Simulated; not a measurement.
Single-point calculation, with input and output: RbLuO2

RbLuO2 (4 atoms in the cell), computed with DFT, PBEsol, plane waves, PAW, no spin polarisation.

The structure derives from an entry of the Crystallography Open Database. The geometry comes from this level: r2SCAN. It belongs to a series of runs on one base structure; here: scf.occupations = tetrahedron.

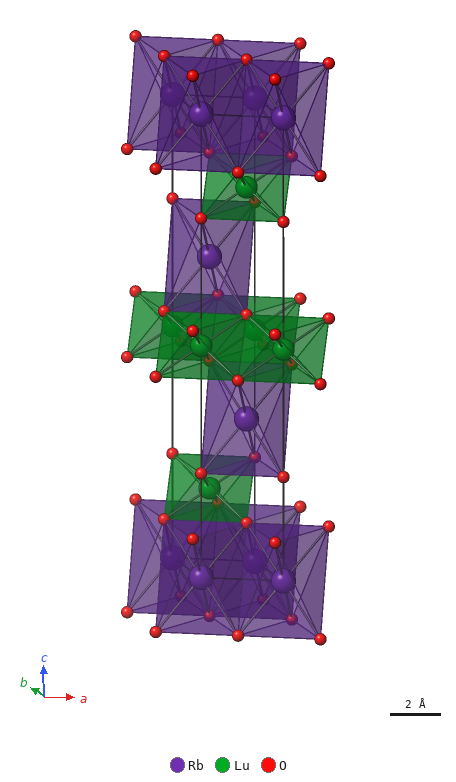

**Figure 1.** The input geometry (polyhedral view of the cell 3 times as large as that of the calculation, set on its symmetry axes, seen slightly off an axis; polyhedra are completed across the faces of the cell). An atom can appear more than once, as a periodic image.

### Input file
```yaml
crystal:
  lattice:
    - [1.7000178578, 0.9815057679, 6.4883168849]
    - [-1.7000178578, 0.9815057679, 6.4883168849]
    - [0.0, -1.9630115357, 6.4883168849]
  atoms:
    - { symbol: Rb, position: [0.0, 0.0, 0.0] }
    - { symbol: Lu, position: [0.5, 0.5, 0.5] }
    - { symbol: O, position: [0.2246099235, 0.2246099235, 0.2246099235] }
    - { symbol: O, position: [0.7753900765, 0.7753900765, 0.7753900765] }
kpoints:
  mp_grid: { grid: [6, 6, 6] }
hamiltonian:
  xc: pbesol
scf:
  occupations: { method: tetrahedron }
  n_extra_bands: 5
output:
  forces: true
  stress: true
  eigenvalues: true
```

Run on 4 threads of Arm Neoverse V1, 112 GiB of memory available, shared host.

Command:
```bash
dft run input.yaml --threads 4 --pin off --max-ram 3686MiB --backend cpu --events-out ev --progress --plain --runs-dir out
```

### Output
```
Warning: output.forces, output.stress, relax.cell or npt_langevin: where a Kohn–Sham band that disperses or a degenerate level is filled in part under the method tetrahedron, the forces or the stress that this run publishes need not agree with its energy (scf.occupations.method in the input reference, under Limitations); prefer a smearing scheme for the forces or the stress
basis.fft_grid_basis auto: the FFT boxes are laid along the combinations [[1, 0, -1], [0, 1, -1], [0, 0, 1]] of the cell's own vectors, 3.400, 3.400 and 6.779 Å long. The dense box has 24×24×48 points. Along the cell's own vectors, as sized, it would have 48×48×48, 4.00 times as many. Of the 12 symmetry operations that the crystal satisfies within crystal.symmetry.tolerance (time reversal apart; of a slab, those that keep its plane) the dense box along the cell's own vectors carries 12, and the one as laid loses 8 of those. basis.fft_grid_basis: typed keeps the cell's own vectors: state it where this run's energies or levels are differenced outside the engine with another run's, or held beside a run that keeps those vectors.
scf.n_extra_bands = 5 over 23 filled bands (N_el = 46.0): the run solves 28 bands
Engine: dft, aarch64-unknown-linux-gnu
Pseudopotentials: kind: paw
Pseudopotential: Rb, paw, valence charge 9, recommended cutoff 420 eV (normal), Rb.paw
Pseudopotential: Lu, paw, valence charge 25, recommended cutoff 420 eV (normal), Lu.paw
Pseudopotential: O, paw, valence charge 6, recommended cutoff 420 eV (normal), O.paw
Functional definition: PBEsol
  exchange = pbesol_x
  correlation = pbesol_c
Crystal: 4 atoms, lattice volume = 64.958 Å³
Basis set: ecut = 420 eV, 1257 PW (Γ), FFT grids on a1−a3, a2−a3, a3, exchange–correlation on 48×48×96 points (8 copies of the dense FFT grid, shifted against one another)
Bands: 28, of which v1, the nominal top of the filled ones, is band 23 counted from 1 (22 counted from 0)
Symmetry: 12 space group operations
Space group: R-3m (ITA 166), of the structure as read, at distance tolerance 4.0e-5 Å
k-points: 32 of 216
Non-local potential: Rb, projectors of the file, l = 0: 3, l = 1: 2, l = 2: 2
Non-local potential: Lu, projectors of the file, l = 0: 3, l = 1: 2, l = 2: 2, l = 3: 3
Non-local potential: O, projectors of the file, l = 0: 2, l = 1: 2, l = 2: 1
PAW form: soft (Blöchl's): semilocal exchange-correlation on the pseudo side does not see the compensation charge
PAW frozen core: Rb, regenerated for the run's functional, and the local potential with it (the file was generated under x = pbe(κ = 0.804, μ = 0.2195149727645171), c = pbe(β = 0.06672455060314922))
PAW frozen core: Lu, regenerated for the run's functional, and the local potential with it (the file was generated under x = pbe(κ = 0.804, μ = 0.2195149727645171), c = pbe(β = 0.06672455060314922))
PAW frozen core: O, regenerated for the run's functional, and the local potential with it (the file was generated under x = pbe(κ = 0.804, μ = 0.2195149727645171), c = pbe(β = 0.06672455060314922))
PAW one-centre angular grid: Rb, 110 points (default); XC on 64 Gauss nodes
PAW one-centre angular grid: Lu, 590 points (default); XC on 64 Gauss nodes
PAW one-centre angular grid: O, 110 points (default); XC on 64 Gauss nodes
Initial density: superposition of atomic densities (neutral atoms: chi_scale 0, normalization atom), corrected by the library's trained network
Initial wavefunctions: pseudopotential atomic-orbital guess
Functional: x = pbesol(κ = 0.804, μ = 0.12345679012345678), c = pbesol(β = 0.046)
SCF iter   1: F=—  HF=-18956.066096 eV  |F-HF|=—  |Δ(HF+E_count)|=         —  Δρ=1.48e-2  dr2=1.26e-1  ethr=1.77e-3  ⟨swp⟩=8.2  Hψ=5082  notcnv=0
preconditioner: auto → Resta (q_TF=auto, 2.576 Å⁻¹)  ε∞=5.4  [insulator: Δε(μ)=3.053 eV  Ē_g=14.546 eV  n_scr=22 (ndim 8)  ℏωp=30.6 eV  f_vac=0.031  ε∞_Penn≈5.4]
SCF iter   2: F=—  HF=-18956.036563 eV  |F-HF|=—  |Δ(HF+E_count)|=   2.95e-2  Δρ=3.59e-3  dr2=4.32e-3  ethr=2.73e-4  ⟨swp⟩=3.3  Hψ=2055  notcnv=0  defer=32
SCF iter   3: F=—  HF=-18956.035833 eV  |F-HF|=—  |Δ(HF+E_count)|=   7.30e-4  Δρ=1.11e-3  dr2=5.70e-4  ethr=9.39e-6  ⟨swp⟩=2.8  Hψ=1746  notcnv=0  defer=32
SCF iter   4: F=—  HF=-18956.035863 eV  |F-HF|=—  |Δ(HF+E_count)|=   2.99e-5  Δρ=1.72e-4  dr2=1.80e-5  ethr=1.24e-6  ⟨swp⟩=3.0  Hψ=1680  notcnv=0  defer=32
SCF iter   5: F=—  HF=-18956.035891 eV  |F-HF|=—  |Δ(HF+E_count)|=   2.82e-5  Δρ=1.90e-4  dr2=1.63e-5  ethr=3.92e-8  ⟨swp⟩=4.1  Hψ=2605  notcnv=0  defer=32
SCF iter   6: F=—  HF=-18956.035875 eV  |F-HF|=—  |Δ(HF+E_count)|=   1.58e-5  Δρ=3.32e-5  dr2=8.18e-7  ethr=3.53e-8  ⟨swp⟩=3.9  Hψ=2280  notcnv=0  defer=32
SCF iter   7: F=—  HF=-18956.035876 eV  |F-HF|=—  |Δ(HF+E_count)|=   2.17e-7  Δρ=1.23e-5  dr2=1.09e-7  ethr=2.17e-10  ⟨swp⟩=10.7  Hψ=5888  notcnv=0
SCF iter   8: F=-18956.035876 eV  HF=-18956.035876 eV  |F-HF|=3.08e-8  |Δ(HF+E_count)|=   3.11e-8  Δρ=4.21e-6  dr2=2.09e-8  ethr=2.17e-10  ⟨swp⟩=6.1  Hψ=4282  notcnv=0
SCF 1 converged in 8 iterations: F = -18956.035876 eV  dr2 = 2.09e-8
  greatest PAW one-centre occupation: 0.998 electrons in one spin orbital (limit 2), on the Lu atom at site 1 (counted from 0), in its partial waves of l = 0
```

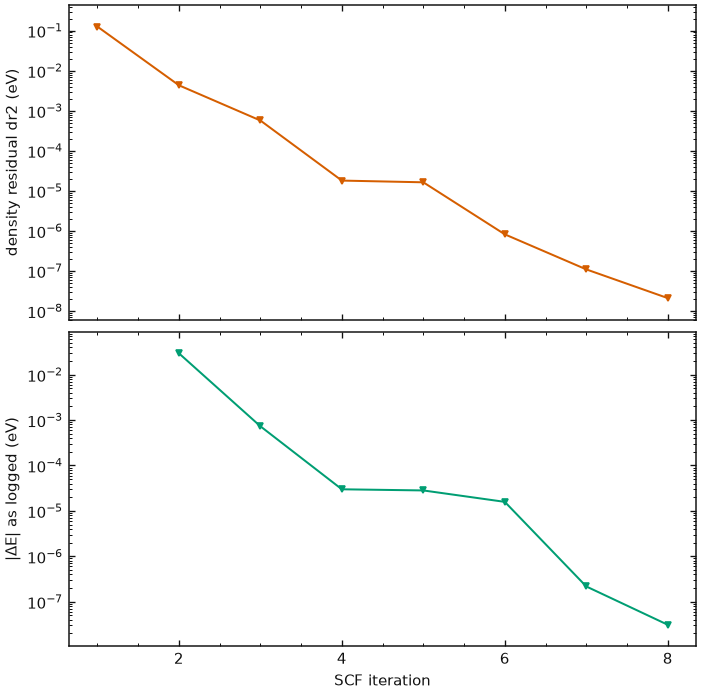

**Figure 2.** Convergence of the self-consistent field: density residual dr2 and size of the energy change against the SCF iteration. The residual falls at every step.

```
SCF converged after 8 iterations
Stability not checked: this state was not tested for a lower state beside it, because cold or Methfessel-Paxton smearing, or corrected tetrahedra, fill the levels in a way that the test cannot read (fill_not_monotonic; see scf.lower_state_search)
Free energy (F): -18956.035876 eV
Harris-Foulkes:  -18956.035876 eV  (|F-HF|=3.08e-8)
Internal energy: -18956.035876 eV  (E = F + TS)
E sigma→0 (E₀):  -18956.035876 eV
Fermi energy:    9.857688 eV
--- Per-component energies (eV) ---
  E_band       = -16.856336
  E_kinetic    = 964.513080
  E_local      = -9584.701688  (includes V_loc(G=0)·N_el)
  E_nonlocal   = 853.519774
  E_hartree    = 4047.315508
  E_xc         = -494.884212
  E_vxc        = -585.377637  (∫ρ·V_xc dr)
  E_paw        = -10128.877765  (= ΣΔE_a)
  E_vpaw       = 240.551096  (= ΣTr[D̂ρ^β])
  E_aug_tail   = 0.004885  (compensation charges beyond the density's cutoff)
  E_ewald      = -4614.311872
  E_core_change = 1.386414  (= ΣΔE_core)
  E_smearing   = -0.000000  (= −TS)
  E_closure    = 0.000000  (closes the sum)
  Σ components = -18956.035876   (vs F -18956.035876, Δ=0.00e0)
--- Forces (eV/Å), atoms counted from 1 ---
  atom   1  Rb     0.00000000     0.00000000    -0.00000000
  atom   2  Lu     0.00000000    -0.00000000    -0.00000000
  atom   3  O     -0.00000000    -0.00000000    -0.01588889
  atom   4  O      0.00000000     0.00000000     0.01588889
  max |Σ_I F_I| component: 3.47e-18 eV/Å
--- Stress (GPa, compression-positive) ---
       -1.484454       0.000000      -0.000000
        0.000000      -1.484454      -0.000000
       -0.000000      -0.000000      -1.913108
  P = ⅓ Tr σ = -1.6273 GPa (-16.273 kbar)
--- Band table (eV; the first three rows and the last of 32) ---
  k-point 0: bands = ["-43.3280", "-16.2050", "-14.4124", "-13.8511", "-13.8511", "-6.3526", "-5.4134", "-0.0148", "0.6526", "0.6526", "6.7098", "7.5955", "7.5955", "7.6622", "7.6622", "7.7187", "7.9533", "8.0140", "8.0140", "8.1121", "9.7600", "9.8577", "9.8577", "13.1830", "14.8268", "16.0906", "16.0906", "17.2852"]
  k-point 1: bands = ["-43.3206", "-16.1269", "-14.3605", "-14.0551", "-13.8849", "-6.0897", "-5.5145", "0.0027", "0.0922", "0.5303", "6.9958", "7.5258", "7.6542", "7.6640", "7.6910", "7.7595", "7.9898", "8.0127", "8.0620", "8.2044", "9.0806", "9.6138", "9.6868", "14.2520", "15.2247", "16.0427", "16.7050", "16.7095"]
  k-point 2: bands = ["-43.3058", "-15.9643", "-14.4405", "-14.2395", "-13.9516", "-5.8969", "-5.4297", "-0.8651", "0.0772", "0.2987", "6.8835", "7.5111", "7.6909", "7.7191", "7.8083", "7.8857", "8.0025", "8.0192", "8.1513", "8.2851", "8.6186", "9.2981", "9.4536", "14.4597", "14.8748", "16.6089", "16.9416", "17.6162"]
  k-point 31: bands = ["-43.3280", "-16.2121", "-14.3984", "-13.8511", "-13.8511", "-6.4782", "-5.2682", "-0.0716", "0.6519", "0.6519", "7.1923", "7.4986", "7.6369", "7.6369", "7.6511", "7.6511", "7.9516", "8.0134", "8.0134", "8.1121", "9.1806", "9.7938", "9.7938", "13.9797", "15.0692", "16.2970", "16.2970", "16.6111"]
```

### Results in brief

- outcome: converged
- space group (tolerance 0.01 Å): R-3m (166)
- electrons treated: 46
- free energy: −18956.0359 eV
- Fermi energy: 9.858 eV
- gap on the k-point mesh: 3.25 eV
- pressure: −1.63 GPa
- largest force (length of the vector): 0.016 eV/Å
- wall time: 1.5 s (CPU time 5 s)
- peak memory: 0.39 GiB

### Remarks

Settings chosen away from the usual ones: scf.occupations = tetrahedron.
